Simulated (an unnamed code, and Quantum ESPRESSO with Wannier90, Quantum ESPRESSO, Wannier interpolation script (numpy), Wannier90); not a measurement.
# Ta: Hall conductivities by two programs

The same cell of Ta goes through two programs. Which numbers are robust?

Method: PBE, plane waves, spinors with spin–orbit coupling; Wannier interpolation, in the unnamed code, and Quantum ESPRESSO with Wannier90.

### Step 1. The structure

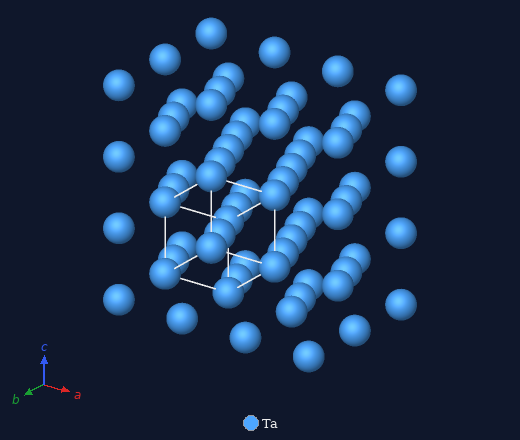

The starting structure, seen from a free direction (tantalum blue). 3×2×3 cells are drawn. This picture shows the conventional cell, with its axes. Some periodic images of atoms are drawn too.

The cell is taken from the Crystallography Open Database. 

### Step 2. SCF on spinors, the unnamed code

Without spin–orbit coupling the spin Hall conductivity of a non-magnetic crystal vanishes, so the run uses two-component states. It also sets the energy scale for the windows of the Wannier step. A path through the zone is solved too, as a test for the model.

Contents of input.yaml:

```yaml
crystal:
  lattice:
    - [-1.65128, 1.65128, 1.65128]
    - [1.65128, -1.65128, 1.65128]
    - [1.65128, 1.65128, -1.65128]
  atoms:
    - { symbol: Ta, position: [0.0, 0.0, 0.0] }
kpoints:
  mp_grid: { grid: [9, 9, 9] }
  band_path:
    path:
      - [0.0, 0.0, 0.0]
      - [0.5, -0.5, 0.5]
      - [0.0, 0.0, 0.5]
      - [0.0, 0.0, 0.0]
      - [0.25, 0.25, 0.25]
      - [0.5, -0.5, 0.5]
    npoints: 15
scf:
  occupations: { method: fermi_dirac, width: 0.05 }
  n_extra_bands: 15
  max_iter: 120
hamiltonian:
  xc: pbe
  pseudopotentials: { kind: nc_fr }
magnetization:
  noncollinear: true
  spin_orbit: true
basis:
  ecutwfc: 630.0
output:
  write_bands: true
  eigenvalues: true
checkpoint:
  write: ck
```

The run is started by

```sh
$ dft run input.yaml --threads 4 --pin off --max-ram 8192MiB --backend cpu --events-out ev --progress --plain --runs-dir out
```

Numbers of over 12 decimals in the logs are rounded to 6 here.

The log of the run:

```text
Warning: basis.ecutwfc = 630 eV is below the records' recommended 789.130201 eV, and the density's cutoff is lower with it unless basis.ecutrho_ratio is high enough to keep the records' density cutoff: compare with a run at a higher cutoff
scf.n_extra_bands = 15 over 13 filled bands (N_el = 13.0): the run solves 28 bands
Engine: dft, aarch64-unknown-linux-gnu
Pseudopotentials: kind: nc_fr
[...]
k-point 0: bands = [... 9 lower, 10.5632, 19.0506, 19.0506, 19.0506, 19.0506, 19.4716, 19.4716, 22.5315, ... 11 higher]
  k-point 1: bands = [... 9 lower, 11.1007, 18.8014, 18.8014, 19.0298, 19.0298, 19.7990, 19.7990, 22.0580, ... 11 higher]
  k-point 2: bands = [... 9 lower, 12.4644, 18.0919, 18.0919, 18.4707, 18.4707, 21.2844, 21.2844, 21.8318, ... 11 higher]
  k-point 34: bands = [... 9 lower, 14.8058, 14.8639, 14.8639, 23.4823, 23.4823, 24.2301, 24.2301, 25.1165, ... 11 higher]
[key lines of the parts left out:]
SCF converged after 6 iterations
Magnetization: |M| = 0.0000 μB,  M = (+0.0000, +0.0000, +0.0000) μB
Free energy (F): -1775.076373 eV
Fermi energy:    18.487941 eV
```

It took 4.8 s on 4 threads of Arm Neoverse N1, shared host; peak memory 0.34 GiB.

Read from the output:

| Quantity | Value |
| --- | --- |
| Fermi energy | 18.49 eV |

The run, held to time reversal, converged; its Fermi energy lies at 18.49 eV on this program's zero.

The cutoff lies under the one recommended for these potentials, to save time; total energies need not be converged at it.

### Step 3. Overlaps and projections

Hall sums need up to millions of k-points, far too many to solve directly. Wannier functions carry the Hamiltonian from a coarse mesh to any point. States in the frozen window are kept exactly on the mesh, and the wide outer window gives the s and p orbitals states to project on.

Trial orbitals: Ta 6s, Ta 6p and Ta 5d (18 spinor functions). The windows are counted from the Fermi energy of the run before: outer to 36.2 eV above it, frozen to 3.0 eV.

input.yaml, the sections that differ from step 2:

```yaml
kpoints:
  mp_grid: { grid: [9, 9, 9] }
checkpoint:
  read: ck
  post_process_only: true
output:
  wannier:
    kmesh: [6, 6, 6]
    projections:
      - { species: Ta, l: s, shell: 6 }
      - { species: Ta, l: p, shell: 6 }
      - { species: Ta, l: d, shell: 5 }
    seedname: w
    disentanglement: { window: [10.41, 54.7], frozen_window: [10.41, 21.49] }
# crystal, scf, hamiltonian, magnetization, basis: as in step 2
```

The log of the run:

```text
[...]
Ta: the file doesn't list 6p, so it is added from the neutral free atom
[...]
Crystal: 1 atoms, lattice volume = 18.010 Å³
Basis set: ecut = 630 eV, 627 PW (Γ)
Bands: 28, of which v1, the nominal top of the filled ones, is band 13 counted from 1 (12 counted from 0)
Symmetry: 48 space group operations + 48 with time reversal
[...]
k-points: 35 of 729
[...]
--- Band table (eV; the first three rows and the last of 35) ---
  k-point 0: bands = [... 9 lower, 10.5632, 19.0506, 19.0506, 19.0506, 19.0506, 19.4716, 19.4716, 22.5315, ... 11 higher]
  k-point 1: bands = [... 9 lower, 11.1007, 18.8014, 18.8014, 19.0298, 19.0298, 19.7990, 19.7990, 22.0580, ... 11 higher]
  k-point 2: bands = [... 9 lower, 12.4644, 18.0919, 18.0919, 18.4707, 18.4707, 21.2844, 21.2844, 21.8318, ... 11 higher]
  k-point 34: bands = [... 9 lower, 14.8058, 14.8639, 14.8639, 23.4823, 23.4823, 24.2301, 24.2301, 25.1165, ... 11 higher]
[key lines of the parts left out:]
Magnetization: |M| = 0.0000 μB,  M = (+0.0000, +0.0000, +0.0000) μB
Free energy (F): -1775.076373 eV
Fermi energy:    18.487941 eV
```

Elapsed: 19 s, on 4 threads; peak memory 0.72 GiB; 61 s of CPU time.

The run warns that some states missed the solver's threshold; the test on the path below shows whether that reached the model.

The run wrote the overlaps, projections and energies for the next step.

### Step 4. Berry-phase sums

The spin Berry curvature peaks sharply where spin–orbit coupling splits states near the Fermi energy, so the sum is repeated on finer meshes, and a temperature smooths the occupation step.

A script picks the subspace from the projections, lowers the spread by a short descent, and takes spin and orbital operators from the orthonormalised projections. Pairs of states closer than 0.02 eV are damped in the spin and orbital sums (the key broadening serves the optics alone). Meshes are rounded to multiples of the Wannier mesh, and the results are averaged over the point group, which imposes its zeros and equalities. The tops of the windows are set anew from the energies on the Wannier mesh. 

Contents of berry.in:

```
seed = w
model = projections
fermi_energy = 18.48794
temperature = 300
threads = 4
electrons = 5
meshes = 42 42 42  90 90 90  132 132 132
reduce_mesh = true
outer_window = 10.41 54.04
frozen_window = 10.41 21.49
subspace_iterations = 15
spread_steps = 150
start = atomic
broadening = 0.1
bands_file = bands.tsv
path = 0 0 0  0.5 -0.5 0.5  0 0 0.5  0 0 0  0.25 0.25 0.25  0.5 -0.5 0.5
check_window = 1.5
```

The run is started by

```sh
$ python berry.py berry.in
```

The log of the run:

```text
Wannier interpolation of Berry-phase quantities

 bands 44, functions 18, k-points 216 (6 6 6), neighbours 12
 states in the outer window: 26 to 34; frozen: 4 to 10
 subspace: Omega_I = 18.8780 A^2 after 15 iterations; least singular value of the projections 3.34e-02; spread descent 46 steps; share on the trial orbitals 0.9876
 total spread 31.1298 A^2
   n      centre (A)                     spread (A^2)
   1   -0.0015    0.0011    0.0000     1.9610
   2    0.0017   -0.0008    0.0001     1.9610
   3    0.0000    0.0000    0.0001     2.5383
   4    0.0000    0.0000   -0.0002     2.5383
   5    0.0019    0.0000    0.0000     2.5384
   6   -0.0021    0.0000    0.0000     2.5384
[...]
sums are averaged over 96 operations of the point group (48 with time reversal)
 Fermi level of the model for 5 electrons at 300 K: 18.4183 eV (-70 meV from the typed one)

 bands on the path within 1.5 eV of the Fermi level: miss against the run's own, r.m.s. 15.6 meV, largest 59 meV (480 levels)
 model ready after 17 s

 anomalous Hall conductivity at the Fermi level (S/cm)
   mesh            T = 0: yz          zx          xy    |  T: yz          zx          xy       seconds   points summed
   42   42   42          0.0         0.0         0.0  |         0.0         0.0         0.0      20.7     74088
   90   90   90          0.0         0.0         0.0  |         0.0         0.0         0.0       8.2     25920
  132  132  132          0.0         0.0         0.0  |         0.0         0.0         0.0      21.2     70848
 mesh 42 42 42: spin Hall z:xy x:yz y:zx    -133.9    -133.9    -133.9; orbital    4035.3    4035.3    4035.3; Nernst   0.000   0.000   0.000
 mesh 90 90 90: spin Hall z:xy x:yz y:zx    -133.8    -133.8    -133.8; orbital    4035.0    4035.0    4035.0; Nernst   0.000   0.000   0.000
 mesh 132 132 132: spin Hall z:xy x:yz y:zx    -133.7    -133.7    -133.7; orbital    4035.0    4035.0    4035.0; Nernst   0.000   0.000   0.000
 largest part removed by the averaging on the shifted mesh 42 42 42 (noise of model and mesh): ahc 0, shc 8, ohc 7

 at the Fermi level, T = 300 K: states below 5.000, density of states 1.356 /eV a cell
[...]
plasma energies xx yy zz (eV):    8.629    8.629    8.629
[...]
spin Hall conductivity ((hbar/e) S/cm); rows current, columns field
   x         0.0        0.0        0.0
             0.0        0.0     -133.7
             0.0      133.7        0.0
   y         0.0        0.0      133.7
             0.0        0.0        0.0
          -133.7        0.0        0.0
   z         0.0     -133.7        0.0
           133.7        0.0        0.0
             0.0        0.0        0.0
 orbital (atom-centred) Hall conductivity ((hbar/e) S/cm); rows current, columns field
   x         0.0        0.0        0.0
             0.0        0.0     4035.0
             0.0    -4035.0        0.0
   y         0.0        0.0    -4035.0
             0.0        0.0        0.0
          4035.0        0.0        0.0
   z         0.0     4035.0        0.0
         -4035.0        0.0        0.0
             0.0        0.0        0.0
[...]
done after 68 s
```

It took 68 s on 4 threads; peak memory 0.42 GiB; 3.8 min of CPU time.

Counting electrons on the dense mesh moves the Fermi energy by -70 meV from the typed one; the mesh and smearing of the self-consistent run and the miss of the model all enter. All sums of the script use the moved value.

The model follows the run's bands within 1.5 eV of the Fermi energy to 16 meV r.m.s. and 59 meV at worst, inside the 50 and 400 meV that were set as limits.

On the meshes from coarse to fine the spin Hall component z:xy at 300 K reads -134, -134 and -134 (hbar/e) S/cm. The last step changes it by under 1 %, so at the Fermi energy the sum has settled for this model.

T = 300 K, mesh [132, 132, 132]. The spin Hall conductivity, z:xy = x:yz = y:zx by shift of the Fermi energy, zero at the neutral filling:

| shift of the Fermi energy (eV) | spin Hall conductivity, z:xy = x:yz = y:zx ((hbar/e) S/cm) |
| --- | --- |
| -1.50 | 546 |
| -1.25 | 166 |
| -1.00 | -263 |
| -0.75 | -310 |
| -0.50 | -488 |
| -0.25 | -145 |
| 0.00 | -134 |
| 0.25 | -236 |
| 0.50 | -495 |
| 0.75 | -877 |
| 1.00 | -1048 |
| 1.25 | -1005 |
| 1.50 | -934 |

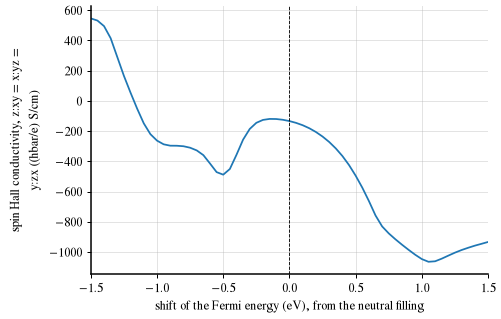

Spin Hall conductivity, z:xy = x:yz = y:zx against shift of the Fermi energy.

### Step 5. SCF on spinors, Quantum ESPRESSO

The second program starts from the same cell.

Contents of scf.in:

```
&control
  calculation = 'scf', prefix = 'w', outdir = './tmp', pseudo_dir = './pseudo'
/
&system
  ibrav = 0, nat = 1, ntyp = 1
  ecutwfc = 49
  occupations = 'smearing', smearing = 'fd', degauss = 0.003675
  nbnd = 29
  noncolin = .true., lspinorb = .true.
/
&electrons
  conv_thr = 1e-09, mixing_beta = 0.4, mixing_mode = 'plain', electron_maxstep = 100
/
CELL_PARAMETERS angstrom
 -1.65128000 1.65128000 1.65128000
 1.65128000 -1.65128000 1.65128000
 1.65128000 1.65128000 -1.65128000
ATOMIC_SPECIES
 Ta 1.0 Ta.upf
ATOMIC_POSITIONS crystal
 Ta 0.00000000 0.00000000 0.00000000
K_POINTS automatic
 9 9 9 0 0 0
```

The run is started by

```sh
$ OMP_NUM_THREADS=1 mpirun -n 4 pw.x -nk 4 -in scf.in > scf.out
```

The log of the run:

```text
[excerpt: banner, timings and solver notes left out]
Program PWSCF v.7.5 starts
     bravais-lattice index     =            0
     lattice parameter (alat)  =       5.4048  a.u.
     unit-cell volume          =     121.5399 (a.u.)^3
     number of atoms/cell      =            1
     number of atomic types    =            1
     number of electrons       =        13.00
     number of Kohn-Sham states=           29
[...]
Called by electrons:
     Called by c_bands:
     Called by *egterg:
     Called by h_psi:
     General routines
     Parallel routines
=------------------------------------------------------------------------------=
   JOB DONE.
=------------------------------------------------------------------------------=
=------------------------------------------------------------------------------=
   JOB DONE.
=------------------------------------------------------------------------------=
[key lines of the parts left out:]
!    total energy              =    -130.46624259 Ry
the Fermi energy is    18.4882 ev
convergence has been achieved in   8 iterations
```

Hardware: 4 MPI ranks.

Read from the output:

```yaml
fermi_energy: 18.49 eV
```

The run, held to time reversal, converged; its Fermi energy lies at 18.49 eV on this program's zero.

### Step 6. Non-self-consistent run

This interface needs every point of a uniform mesh, without symmetry, and many empty states for the outer window.

Contents of nscf.in:

```
&control
  calculation = 'nscf', prefix = 'w', outdir = './tmp', pseudo_dir = './pseudo', verbosity = 'low'
/
&system
  ibrav = 0, nat = 1, ntyp = 1
  ecutwfc = 49
  occupations = 'smearing', smearing = 'fd', degauss = 0.003675
  nbnd = 46
  noncolin = .true., lspinorb = .true.
  nosym = .true., noinv = .true.
/
&electrons
  conv_thr = 1e-09, mixing_beta = 0.4, mixing_mode = 'plain', electron_maxstep = 100, diago_full_acc = .true.
/
CELL_PARAMETERS angstrom
 -1.65128000 1.65128000 1.65128000
 1.65128000 -1.65128000 1.65128000
 1.65128000 1.65128000 -1.65128000
ATOMIC_SPECIES
 Ta 1.0 Ta.upf
ATOMIC_POSITIONS crystal
 Ta 0.00000000 0.00000000 0.00000000
K_POINTS crystal
216
 0.0000000000 0.0000000000 0.0000000000 0.00462963
 0.0000000000 0.0000000000 0.1666666667 0.00462963
 0.0000000000 0.0000000000 0.3333333333 0.00462963
 ... (the rest of the uniform mesh)
```

The run is started by

```sh
$ OMP_NUM_THREADS=1 mpirun -n 4 pw.x -nk 4 -in nscf.in > nscf.out
```

The log of the run:

```text
[excerpt: banner, timings and solver notes left out]
[banner, memory and clock lines left out]
     bravais-lattice index     =            0
     lattice parameter (alat)  =       5.4048  a.u.
     unit-cell volume          =     121.5399 (a.u.)^3
     number of atoms/cell      =            1
     number of atomic types    =            1
     number of electrons       =        13.00
     number of Kohn-Sham states=           46
     kinetic-energy cutoff     =      49.0000  Ry
     charge density cutoff     =     196.0000  Ry
[...]
Dense  grid:     5481 G-vectors     FFT dimensions: (  25,  25,  25)
     The potential is recalculated from file :
     ./tmp/w.save/charge-density
     Starting wfcs are   20 randomized atomic wfcs +   26 random wfcs
     Band Structure Calculation
     End of band structure calculation
     Number of k-points >= 100: set verbosity='high' to print the bands.
     the Fermi energy is    18.4000 ev
     (compare with:    18.4882 eV, computed in scf)
     XML data file, pseudopotentials, collected wavefunctions
```

### Step 7. Overlaps, projections and spin matrices

Overlaps between neighbouring points give spreads and the position operator; the spin matrices serve the spin current.

Contents of pw2wan.in:

```
&inputpp
  outdir = './tmp', prefix = 'w', seedname = 'w'
  write_mmn = .true., write_amn = .true., write_spn = .true., spn_formatted = .true.
/
```

The run is started by

```sh
$ OMP_NUM_THREADS=1 mpirun -n 4 pw2wannier90.x -in pw2wan.in > pw2wannier90.out
```

The log of the run:

```text
[excerpt: banner, timings and solver notes left out]
[banner, memory and clock lines left out]
     Reading nscf_save data
     ./tmp/w.save/
     IMPORTANT: XC functional enforced from input :
     Exchange-correlation= PBE
                           (   1   4   3   4   0   0   0)
     Any further DFT definition will be discarded
     Please, verify this is what you really want
     Reading collected, re-writing distributed wavefunctions
      Spin CASE ( non-collinear )
  Wannier mode is: standalone
  -----------------
  *** Reading nnkp
  -----------------
[...]
0.000000    0.000000    0.000000  1  1  1    1.000000
[... cut ...]
  *** Compute  A projections
  Number of local k points =      216
  AMN calculated
  ---------------
  *** Compute  M
  ---------------
  Number of local k points =      216
  MMN calculated
  ------------------
  *** Compute  Spin
  ------------------
  Number of local k points =      216
  SPIN calculated
  *** Orbital terms are not computed
  *** SHC terms are not computed
  ----------------
  *** Write bands
  ----------------
  *** Plot info is not printed
  *** Parity info is not printed
  ------------
  *** Stop pp
  ------------
     Internal routines:
     Internal routines:
```

### Step 8. Wannier90

The subspace is chosen for smoothness across the zone with the frozen states kept; with no localisation steps the functions are the projections of the trial orbitals on that subspace.

Contents of w.win:

```
num_wann = 18
num_bands = 38
exclude_bands = 1-8
dis_win_max = 58.65
dis_froz_max = 21.49
dis_num_iter = 40
dis_conv_tol = 1e-7
dis_mix_ratio = 0.8
num_iter = 0
conv_tol = 1e-6
conv_window = 4
num_print_cycles = 50
guiding_centres = true
spinors = true
spn_formatted = true
write_u_matrices = true
begin projections
f=0.000000,0.000000,0.000000:s;p;d
end projections
begin unit_cell_cart
ang
 -1.65128000 1.65128000 1.65128000
 1.65128000 -1.65128000 1.65128000
 1.65128000 1.65128000 -1.65128000
end unit_cell_cart
begin atoms_frac
Ta 0.00000000 0.00000000 0.00000000
end atoms_frac
mp_grid = 6 6 6
begin kpoints
 0.0000000000 0.0000000000 0.0000000000
 0.0000000000 0.0000000000 0.1666666667
 0.0000000000 0.0000000000 0.3333333333
 ... (the rest of the uniform mesh)
end kpoints
```

The run is started by

```sh
$ OMP_NUM_THREADS=1 mpirun -n 4 wannier90.x w > wannier90.out
```

The log of the run:

```text
[excerpt: banners, tables of k-points and intermediate centres left out]
                                    SYSTEM
                                    ------
                              Lattice Vectors (Ang)
                    a_1    -1.651280   1.651280   1.651280
                    a_2     1.651280  -1.651280   1.651280
                    a_3     1.651280   1.651280  -1.651280
                   Unit Cell Volume:      18.01035  (Ang^3)
                        Reciprocal-Space Vectors (Ang^-1)
                    b_1    -0.000000   1.902520   1.902520
[...]
 All done: wannier90 exiting
```

Wannier90's subspace iteration was stopped at its cap, which is common practice; the check of the interpolation is the first test of the model.

Numbers from this step:

```yaml
gauge_invariant_spread: 17.96 Å²
diagonal_spread: 0.003535 Å²
off_diagonal_spread: 12.87 Å²
total_spread: 30.83 Å²
```

Interpolated by postw90 (geninterp) along a path through the zone, the model misses the run's bands near the Fermi energy by 18 meV r.m.s. (59 meV at most).

(Part 1 of 2 ends here.)

[Logs and program files are shortened in this print: banners, set-up blocks, solver, clock and traceback lines can be left out without a mark of their own.]

[Logs are printed without paths, hosts, clocks, repeated set-up lines and the standing remarks that a program may print on its own settings, such as how far it seeks lower states.]

[Hosts, paths, dates, database ids (printed as entryN), source tags and the programs' standing remarks are cut or masked in the printed files.]

[Where a cell is said to come from a database of computed structures, the database is the Materials Project.]

[Lattice constants of own cells that a recipe calls measured were typed without a cited source.]
